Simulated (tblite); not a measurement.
System: Os, space group P6_3/mmc (No. 194).

Input of the run:
```
import json
import numpy as np
from ase import Atoms
from ase.units import Bohr, Hartree, GPa, kB
from tblite.interface import Calculator

atoms = Atoms(['Os', 'Os'],
    cell=[[2.7341000000, 0.0000000000, 0.0000000000],
     [-1.3670500000, 2.3678000565, 0.0000000000],
     [0.0000000000, 0.0000000000, 4.3197000000]],
    scaled_positions=[[0.6666666667, 0.3333333333, 0.7500000000],
     [0.3333333333, 0.6666666667, 0.2500000000]],
    pbc=True)
n = len(atoms)
atoms = atoms.repeat((4, 4, 2))
calc = Calculator("GFN1-xTB", atoms.numbers, atoms.positions / Bohr, charge=0, uhf=0,
                  lattice=atoms.cell[:] / Bohr, periodic=atoms.pbc)
calc.set("accuracy", 1.0)
calc.set("temperature", 580.2 * kB / Hartree)
calc.set("max-iter", 150)
res = calc.singlepoint()
energy = res.get("energy") * Hartree
forces = -res.get("gradient") * Hartree / Bohr
stress = res.get("virial") * Hartree / atoms.get_volume() / GPa
levels, occ = np.atleast_2d(res.get("orbital-energies")) * Hartree, np.atleast_2d(res.get("orbital-occupations"))
print(f"energy per atom {energy / len(atoms):.6f} eV, pressure {-np.trace(stress) / 3:.3f} GPa")
for s, f, c in zip(atoms.symbols[:n], forces, res.get("charges")):
    print(f"{s:2s} force {f[0]:10.5f} {f[1]:10.5f} {f[2]:10.5f} eV/A  charge {c:8.4f}")
json.dump(dict(energy=energy, forces=forces.tolist(), stress=stress.tolist(), charges=res.get("charges").tolist(),
               levels=levels.tolist(), occupations=occ.tolist()), open("results.json", "w"))
```

Run as:
```bash
python run.py
```

Calculation (tblite 0.8.0): tight-binding or semiempirical theory, no spin polarisation; energies at scaled volumes of the given cell, shape and fractions fixed, counted from the fit's minimum, third-order Birch-Murnaghan fit. Level: GFN1-xTB.

k mesh 1×1×1; occupations Fermi–Dirac; smearing width 0.05 eV; potentials the method's own minimal valence basis; program settings supercell 4,4,2.

Predict the energy against volume. The volume takes the values 13.14, 13.42, 13.70, 13.98, 14.26, 14.54, 14.82 Å³/atom.

A third-order Birch–Murnaghan fit gives V0 = 14.43 Å³/atom, B0 = 308 GPa. The energy is 141 meV/atom at volume 13.14 Å³/atom and 9 meV/atom at 14.82 Å³/atom; the lowest computed point is at volume 14.54 Å³/atom (1 meV/atom), and no other minimum shows.

| volume (Å³/atom) | energy (meV/atom) |
| --- | --- |
| 13.14 | 141 |
| 13.42 | 82 |
| 13.70 | 41 |
| 13.98 | 15 |
| 14.26 | 2 |
| 14.54 | 1 |
| 14.82 | 9 |

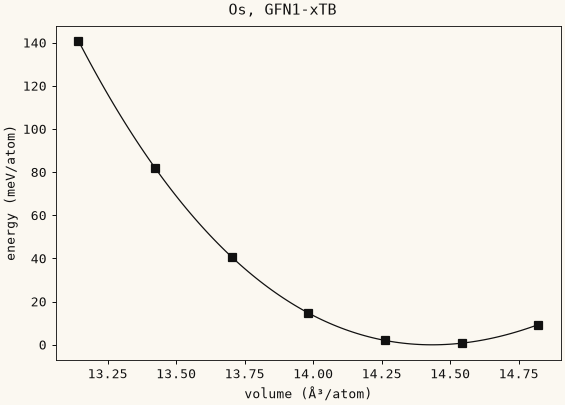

Keep in mind: gamma point supercell; shape and atomic fractions are frozen while scaling, which makes layered, chain and framework solids too stiff.

Run times: 8 timed runs behind this needed 3.2 to 23 s of wall time each (median 3.4 s), on one thread of Arm Neoverse V2. The hosts were shared with other jobs, which can slow a run.
